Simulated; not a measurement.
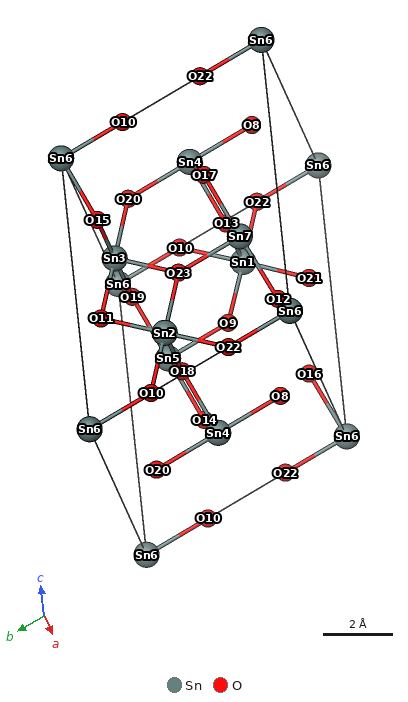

Fig. 1: The structure as given in the input (ball-and-stick view of the cell of the calculation, seen at an oblique angle; atoms are numbered from 1 in the order of the input). An atom can appear more than once, as a periodic image.

## Run report: Sn₇O₁₆, geometry relaxation (part 1 of 4)

The run: geometry relaxation of Sn₇O₁₆ (defect cell, 23 atoms in the cell). Method and program: DFT PBE, scalar-relativistic, plane waves, PAW, spin-polarised.

The structure derives from a Materials Project entry. It belongs to a series of runs on one base structure; here: Sn vacancy (site a), charge +0, atoms relaxed at the host's cell. Figures and captions count atoms from 1; the log counts them from 0 in places.

**Input**
```yaml
crystal:
  lattice:
    - [-4.8265176449, 4.828367602, 0.0]
    - [-4.8265176449, -4.828367602, 0.0]
    - [4.8265176449, 0.0, 6.4763333165]
  atoms:
    - { symbol: Sn, position: [0.875, 0.375, 0.75] }
    - { symbol: Sn, position: [0.125, 0.625, 0.25] }
    - { symbol: Sn, position: [0.375, 0.875, 0.75] }
    - { symbol: Sn, position: [0.5, 0.5, 0.0] }
    - { symbol: Sn, position: [0.75, 0.75, 0.5] }
    - { symbol: Sn, position: [0.0, 1.0, 0.0] }
    - { symbol: Sn, position: [0.25, 0.25, 0.5] }
    - { symbol: O, position: [0.4852133978, 0.1861697179, -0.0078142132], spin: 0.333 }
    - { symbol: O, position: [0.7517575301, 0.450271395, 0.5008148672], spin: 0.333 }
    - { symbol: O, position: [8.26909e-05, 0.6934210614, 0.0] }
    - { symbol: O, position: [0.2500826909, 0.9434210614, 0.5] }
    - { symbol: O, position: [0.3168812612, 0.1152005852, 0.2411817459], spin: 0.333 }
    - { symbol: O, position: [0.5684210614, 0.3750826909, 0.75] }
    - { symbol: O, position: [0.8184210614, 0.6250826909, 0.25] }
    - { symbol: O, position: [0.0684210614, 0.8750826909, 0.75] }
    - { symbol: O, position: [0.9388432531, 0.133693392, 0.2616725567], spin: 0.333 }
    - { symbol: O, position: [0.1815789386, 0.3749173091, 0.75] }
    - { symbol: O, position: [0.4315789386, 0.6249173091, 0.25] }
    - { symbol: O, position: [0.6815789386, 0.8749173091, 0.75] }
    - { symbol: O, position: [0.49664529, 0.8074190982, -0.0032229082], spin: 0.333 }
    - { symbol: O, position: [0.7355456196, 0.0447223216, 0.4816621316], spin: 0.333 }
    - { symbol: O, position: [0.9999173091, 0.3065789386, 0.0] }
    - { symbol: O, position: [0.2499173091, 0.5565789386, 0.5] }
  host:
    lattice:
      - [4.8265176449, 0.0, 0.0]
      - [0.0, 4.828367602, 0.0]
      - [0.0, 0.0, 3.2381666583]
    atoms:
      - { symbol: Sn, position: [0.5, 0.5, 0.5] }
      - { symbol: Sn, position: [0.0, 0.0, 0.0] }
      - { symbol: O, position: [0.3064962478, 0.3066616295, 0.0] }
      - { symbol: O, position: [0.8064962478, 0.1933383705, 0.5] }
      - { symbol: O, position: [0.1935037522, 0.8066616295, 0.5] }
      - { symbol: O, position: [0.6935037522, 0.6933383705, 0.0] }
basis:
  ecutwfc: 420
  xc_grid: 2
kpoints:
  mp_grid: { grid: [3, 3, 3], shift: [0.0, 0.0, 0.0] }
hamiltonian:
  xc: pbe
scf:
  occupations: { method: gaussian, width: 0.01 }
output:
  forces: true
  stress: false
  eigenvalues: true
  populations: true
  charged_corrections:
    defect_position: [0.625, 0.125, 0.25]
    epsilon: [[14.0283, 0.0, 0.0], [0.0, 14.0284, 0.0], [0.0, 0.0, 10.8953]]
  write_density: true
  write_potential: true
  elf: true
  volumetric_format: npy
magnetization:
  spin_polarized: true
relax:
  adjacent_minimum: "off"
  f_tol: 0.025
  max_steps: 45
```

Machine: 4 threads of Arm Neoverse V1, 24 GiB of memory available, shared host.

Run as:
```bash
dft run input.yaml --threads 4 --pin off --max-ram 10240MiB --backend cpu --events-out ev --progress --plain --runs-dir out
```

**Output**
```
Engine: dft, aarch64-unknown-linux-gnu
Pseudopotentials: kind: paw
Pseudopotential: Sn, paw, valence charge 14, recommended cutoff 420 eV (normal), Sn.paw
Pseudopotential: O, paw, valence charge 6, recommended cutoff 420 eV (normal), O.paw
Functional definition: PBE
  parameter kappa = 0.804
  parameter beta = 0.06672455060314922
  exchange = pbe_x(kappa = kappa, mu = beta*pi^2/3)
  correlation = pbe_c(beta = beta)
Crystal: 23 atoms, lattice volume = 301.852 Å³
Basis set: ecut = 420 eV, 5921 PW (Γ), exchange–correlation on 96×96×108 points (8 copies of the dense FFT grid, shifted against one another)
Bands: 121, of which v1, the nominal top of the filled ones, is band 97 counted from 1 (96 counted from 0)
Symmetry: 1 space group operations
Space group: P1 (ITA 1), of the structure as read, at distance tolerance 6.7e-5 Å
Magnetic group: BNS 1.1 (UNI 1), of the structure as read, at distance tolerance 6.7e-5 Å
k-points: 14 of 27 (time reversal used)
Non-local potential: Sn, projectors of the file, l = 0: 2, l = 1: 2, l = 2: 2, l = 3: 2
Non-local potential: O, projectors of the file, l = 0: 2, l = 1: 2, l = 2: 1
PAW form: soft (Blöchl's): semilocal exchange-correlation on the pseudo side does not see the compensation charge
PAW one-centre angular grid: Sn, 590 points (default); XC on 64 Gauss nodes
PAW one-centre angular grid: O, 110 points (default); XC on 64 Gauss nodes
Initial density: superposition of atomic densities (chi_scale 0.1, normalization cell, long waves kept (reshape's long-wave potential 0.28 eV rms))
Starting moments: Σ|m| = 1.998 μB on 6 of 23 sites
Initial wavefunctions: pseudopotential atomic-orbital guess
Functional: x = pbe(κ = 0.804, μ = 0.2195149727645171), c = pbe(β = 0.06672455060314922)
SCF iter   1: F=—  HF=-51239.700885 eV  |F-HF|=—  |Δ(HF+E_count)|=         —  Δρ=5.24e-2 (↑4.61e-2 ↓5.24e-2)  dr2=2.76e1  dr2_m=4.47e-1  M=2.191 μB ∫|m|=2.373 μB  β_m=0.30  ethr=3.10e-3  ⟨swp⟩=5.0  Hψ=12508  notcnv=0  defer=206
preconditioner: auto → Kerker (q_TF=auto, 2.535 Å⁻¹)  [metal: Δε(μ)=0.000 eV  Ē_g=18.879 eV  σ=0.010 eV  W_gap=0.02  n_scr=84 (ndim 8)  ℏωp=29.8 eV  f_vac=0.013  D(μ)=15.84/eV (n_scr^D=146)]
spin=Collinear: Kerker preconditioning applied to the charge; magnetization (m = ρ↑ − ρ↓) channel mixes plain (no charge-response kernel on spin).
SCF iter   2: F=—  HF=-51237.779639 eV  |F-HF|=—  |Δ(HF+E_count)|=    1.92e0  Δρ=6.06e-2 (↑3.21e-2 ↓6.06e-2)  dr2=2.35e1  dr2_m=1.70e0  M=3.600 μB ∫|m|=3.732 μB  β_m=0.30  ethr=3.10e-3  ⟨swp⟩=2.3  Hψ=5039  notcnv=0  defer=492
SCF iter   3: F=—  HF=-51236.715326 eV  |F-HF|=—  |Δ(HF+E_count)|=    1.06e0  Δρ=4.55e-2 (↑2.35e-2 ↓4.55e-2)  dr2=1.48e1  dr2_m=8.04e-1  M=2.934 μB ∫|m|=3.112 μB  β_m=0.30  ethr=3.10e-3  ⟨swp⟩=2.0  Hψ=4076  notcnv=0  defer=492
SCF iter   4: F=—  HF=-51235.754325 eV  |F-HF|=—  |Δ(HF+E_count)|=   9.61e-1  Δρ=2.63e-2 (↑1.65e-2 ↓2.63e-2)  dr2=3.48e0  dr2_m=5.69e-1  M=3.926 μB ∫|m|=4.044 μB  β_m=0.30  ethr=3.10e-3  ⟨swp⟩=2.1  Hψ=4081  notcnv=0  defer=483
SCF iter   5: F=—  HF=-51235.598961 eV  |F-HF|=—  |Δ(HF+E_count)|=   1.55e-1  Δρ=1.64e-2 (↑1.17e-2 ↓1.64e-2)  dr2=1.33e0  dr2_m=2.76e-1  M=3.952 μB ∫|m|=4.095 μB  β_m=1.00  ethr=1.79e-3  ⟨swp⟩=2.0  Hψ=3147  notcnv=0  defer=483
SCF iter   6: F=—  HF=-51235.564246 eV  |F-HF|=—  |Δ(HF+E_count)|=   3.47e-2  Δρ=1.33e-2 (↑4.99e-3 ↓1.33e-2)  dr2=9.80e-1  dr2_m=1.05e-1  M=4.000 μB ∫|m|=4.238 μB  β_m=0.30  ethr=6.87e-4  ⟨swp⟩=2.4  Hψ=4436  notcnv=0  defer=489
SCF iter   7: F=—  HF=-51235.560676 eV  |F-HF|=—  |Δ(HF+E_count)|=   3.57e-3  Δρ=7.72e-3 (↑4.22e-3 ↓7.72e-3)  dr2=4.15e-1  dr2_m=3.75e-2  M=4.000 μB ∫|m|=4.251 μB  β_m=0.30  ethr=5.05e-4  ⟨swp⟩=2.0  Hψ=3730  notcnv=0  defer=484
SCF iter   8: F=—  HF=-51235.574417 eV  |F-HF|=—  |Δ(HF+E_count)|=   1.37e-2  Δρ=6.97e-3 (↑3.46e-3 ↓6.97e-3)  dr2=2.35e-1  dr2_m=4.46e-2  M=4.000 μB ∫|m|=4.265 μB  β_m=0.30  ethr=2.14e-4  ⟨swp⟩=2.0  Hψ=3292  notcnv=0  defer=492
SCF iter   9: F=—  HF=-51235.593765 eV  |F-HF|=—  |Δ(HF+E_count)|=   1.93e-2  Δρ=8.33e-3 (↑3.04e-3 ↓8.33e-3)  dr2=2.84e-1  dr2_m=5.42e-2  M=4.000 μB ∫|m|=4.271 μB  β_m=0.30  ethr=1.21e-4  ⟨swp⟩=2.0  Hψ=3106  notcnv=0  defer=492
SCF iter  10: F=—  HF=-51235.590312 eV  |F-HF|=—  |Δ(HF+E_count)|=   3.45e-3  Δρ=4.85e-3 (↑2.38e-3 ↓4.85e-3)  dr2=7.83e-2  dr2_m=2.49e-2  M=4.000 μB ∫|m|=4.278 μB  β_m=0.30  ethr=1.21e-4  ⟨swp⟩=2.0  Hψ=3183  notcnv=0  defer=492
Mixer restart at iter 10: flushing history
spin-set hold released at iteration 10 (site moments contracting): the magnetisation degrees of freedom join the quasi-Newton model from the next iteration; the mixer history was flushed
SCF iter  11: F=—  HF=-51235.593068 eV  |F-HF|=—  |Δ(HF+E_count)|=   2.76e-3  Δρ=2.31e-3 (↑2.05e-3 ↓2.31e-3)  dr2=3.92e-2  dr2_m=6.38e-3  M=4.000 μB ∫|m|=4.286 μB  β_m=0.31  ethr=4.03e-5  ⟨swp⟩=2.0  Hψ=3426  notcnv=0  defer=492
SCF iter  12: F=—  HF=-51235.595019 eV  |F-HF|=—  |Δ(HF+E_count)|=   1.95e-3  Δρ=3.77e-3 (↑1.35e-3 ↓3.77e-3)  dr2=5.07e-2  dr2_m=1.44e-2  M=4.000 μB ∫|m|=4.292 μB  β_m=0.12  ethr=2.02e-5  ⟨swp⟩=2.0  Hψ=3446  notcnv=0  defer=492
SCF iter  13: F=—  HF=-51235.595670 eV  |F-HF|=—  |Δ(HF+E_count)|=   6.52e-4  Δρ=2.07e-3 (↑1.26e-3 ↓2.07e-3)  dr2=1.87e-2  dr2_m=5.12e-3  M=4.000 μB ∫|m|=4.295 μB  β_m=0.20  ethr=2.02e-5  ⟨swp⟩=2.0  Hψ=3134  notcnv=0  defer=492
SCF iter  14: F=—  HF=-51235.598672 eV  |F-HF|=—  |Δ(HF+E_count)|=   3.00e-3  Δρ=2.25e-3 (↑5.88e-4 ↓2.25e-3)  dr2=1.51e-2  dr2_m=4.22e-3  M=4.000 μB ∫|m|=4.305 μB  β_m=0.31  ethr=9.66e-6  ⟨swp⟩=2.1  Hψ=3461  notcnv=0  defer=487
SCF iter  15: F=—  HF=-51235.601123 eV  |F-HF|=—  |Δ(HF+E_count)|=   2.45e-3  Δρ=2.82e-3 (↑5.19e-4 ↓2.82e-3)  dr2=3.43e-2  dr2_m=5.36e-3  M=4.000 μB ∫|m|=4.308 μB  β_m=0.43  ethr=7.79e-6  ⟨swp⟩=2.0  Hψ=4230  notcnv=0  defer=487
SCF iter  16: F=—  HF=-51235.601504 eV  |F-HF|=—  |Δ(HF+E_count)|=   3.80e-4  Δρ=1.85e-3 (↑3.64e-4 ↓1.85e-3)  dr2=1.73e-2  dr2_m=2.15e-3  M=4.000 μB ∫|m|=4.311 μB  β_m=0.48  ethr=7.79e-6  ⟨swp⟩=2.0  Hψ=4474  notcnv=0  defer=488
SCF iter  17: F=—  HF=-51235.601176 eV  |F-HF|=—  |Δ(HF+E_count)|=   3.27e-4  Δρ=1.45e-3 (↑2.80e-4 ↓1.45e-3)  dr2=1.01e-2  dr2_m=1.32e-3  M=4.000 μB ∫|m|=4.312 μB  β_m=0.42  ethr=7.79e-6  ⟨swp⟩=2.0  Hψ=3360  notcnv=0  defer=488
SCF iter  18: F=—  HF=-51235.600908 eV  |F-HF|=—  |Δ(HF+E_count)|=   2.68e-4  Δρ=9.32e-4 (↑1.97e-4 ↓9.32e-4)  dr2=3.34e-3  dr2_m=6.20e-4  M=4.000 μB ∫|m|=4.311 μB  β_m=0.58  ethr=5.20e-6  ⟨swp⟩=1.6  Hψ=2981  notcnv=0  defer=488
SCF iter  19: F=—  HF=-51235.601034 eV  |F-HF|=—  |Δ(HF+E_count)|=   1.25e-4  Δρ=9.56e-4 (↑1.35e-4 ↓9.56e-4)  dr2=3.36e-3  dr2_m=6.26e-4  M=4.000 μB ∫|m|=4.310 μB  β_m=0.67  ethr=1.72e-6  ⟨swp⟩=1.5  Hψ=2960  notcnv=0  defer=488
SCF iter  20: F=—  HF=-51235.601067 eV  |F-HF|=—  |Δ(HF+E_count)|=   3.31e-5  Δρ=6.27e-4 (↑1.34e-4 ↓6.27e-4)  dr2=2.05e-3  dr2_m=2.48e-4  M=4.000 μB ∫|m|=4.310 μB  β_m=0.63  ethr=1.72e-6  ⟨swp⟩=1.9  Hψ=2944  notcnv=0  defer=488
SCF iter  21: F=—  HF=-51235.601041 eV  |F-HF|=—  |Δ(HF+E_count)|=   2.56e-5  Δρ=3.08e-4 (↑5.29e-5 ↓3.08e-4)  dr2=4.79e-4  dr2_m=6.51e-5  M=4.000 μB ∫|m|=4.309 μB  β_m=0.61  ethr=1.06e-6  ⟨swp⟩=1.9  Hψ=3616  notcnv=0  defer=488
SCF iter  22: F=—  HF=-51235.601030 eV  |F-HF|=—  |Δ(HF+E_count)|=   1.14e-5  Δρ=1.53e-4 (↑4.94e-5 ↓1.53e-4)  dr2=1.11e-4  dr2_m=1.58e-5  M=4.000 μB ∫|m|=4.309 μB  β_m=0.68  ethr=2.47e-7  ⟨swp⟩=1.1  Hψ=3017  notcnv=0  defer=488
SCF iter  23: F=—  HF=-51235.601036 eV  |F-HF|=—  |Δ(HF+E_count)|=   5.79e-6  Δρ=2.08e-4 (↑3.57e-5 ↓2.08e-4)  dr2=2.26e-4  dr2_m=2.68e-5  M=4.000 μB ∫|m|=4.309 μB  β_m=0.55  ethr=5.73e-8  ⟨swp⟩=2.0  Hψ=3410  notcnv=0  defer=488
SCF iter  24: F=—  HF=-51235.601031 eV  |F-HF|=—  |Δ(HF+E_count)|=   4.56e-6  Δρ=7.24e-5 (↑2.44e-5 ↓7.24e-5)  dr2=3.33e-5  dr2_m=2.93e-6  M=4.000 μB ∫|m|=4.309 μB  β_m=0.48  ethr=5.73e-8  ⟨swp⟩=1.3  Hψ=2908  notcnv=0  defer=488
SCF iter  25: F=—  HF=-51235.601033 eV  |F-HF|=—  |Δ(HF+E_count)|=   1.58e-6  Δρ=1.22e-4 (↑2.02e-5 ↓1.22e-4)  dr2=8.18e-5  dr2_m=8.50e-6  M=4.000 μB ∫|m|=4.309 μB  β_m=0.33  ethr=1.72e-8  ⟨swp⟩=2.0  Hψ=3448  notcnv=0  defer=488  recentre
SCF iter  26: F=-51235.601028 eV  HF=-51235.601030 eV  |F-HF|=1.05e-6  |Δ(HF+E_count)|=   3.08e-6  Δρ=2.36e-5 (↑1.15e-5 ↓2.36e-5)  dr2=2.67e-6  dr2_m=4.74e-7  M=4.000 μB ∫|m|=4.309 μB  ethr=8.05e-9  ⟨swp⟩=18.1  Hψ=29849  notcnv=0
SCF 1 converged in 26 iterations: F = -51235.601028 eV  dr2 = 2.67e-6
  greatest PAW one-centre occupation: 0.996 electrons in one spin orbital (limit 2), on the Sn atom at site 4 (counted from 0), in its partial waves of l = 2
relax step   1: F+E_penalty+E_count = -51235.60102847 eV  Δ(F+E_penalty+E_count) = +0.000e0 eV  max|allowed force component| = 1.476e0 eV/Å  Δτ_max = 0.0000 Å  (26 SCF iters, dr2 threshold 1.56e-5 eV, accepted)
Initial density: handed on by an earlier stage of this run
Starting moments: Σ|m| = 1.998 μB on 6 of 23 sites; this step starts from the density that it was given
Initial wavefunctions: those handed on with the density
iter 1 solved again at ethr=5.86e-4 eV; its pass at ethr=3.10e-3 eV (dr2=1.14e0 eV) is discarded
```

Run time: the PBE relaxation behind this (23 atoms in its input) needed 15 min on 4 threads of Arm Neoverse V1. The machine was shared with other jobs. The program was a development build.
